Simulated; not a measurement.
# The crystal structure of Ca₂Ta₂O₇

Ca₂Ta₂O₇ in the cubic space group Fd3̄m; a = 10.407 Å. Cell and atoms were relaxed with PBEsol.

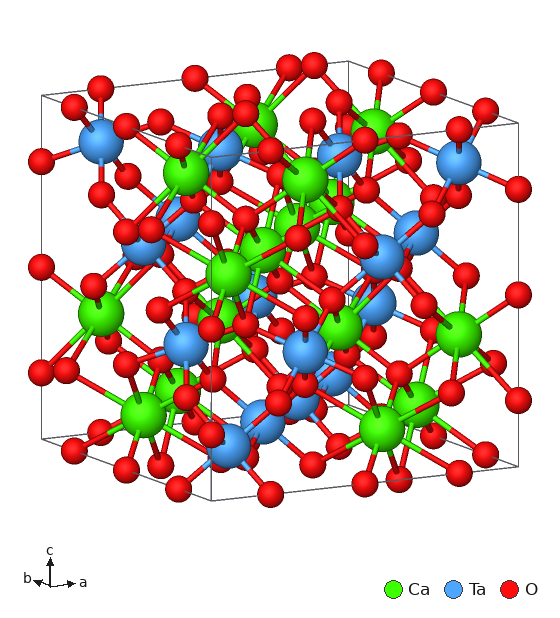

The frame is the conventional cell. Atoms beyond the cell are drawn where they complete the neighbours of those inside.

## Exercises

1. How many O atoms surround each Ca, and how far away?
2. How many O atoms surround each Ta, and how are they arranged?

## Answers

1. Eight O, two at 2.25 Å and six at 2.64 Å.
2. Six O, at the corners of an octahedron, 1.97 Å away.

Whether Ca₂Ta₂O₇ takes this structure at room conditions isn't tested here.

Cost of the run (cell relaxation, PBEsol, Ca2Ta2O7, 22 atoms, k-mesh 5×5×5, cutoff 420 eV): 29 s of wall time on 8 threads of Intel Xeon Platinum 8259CL at 2.50GHz (Skylake/Cascade Lake), shared host.
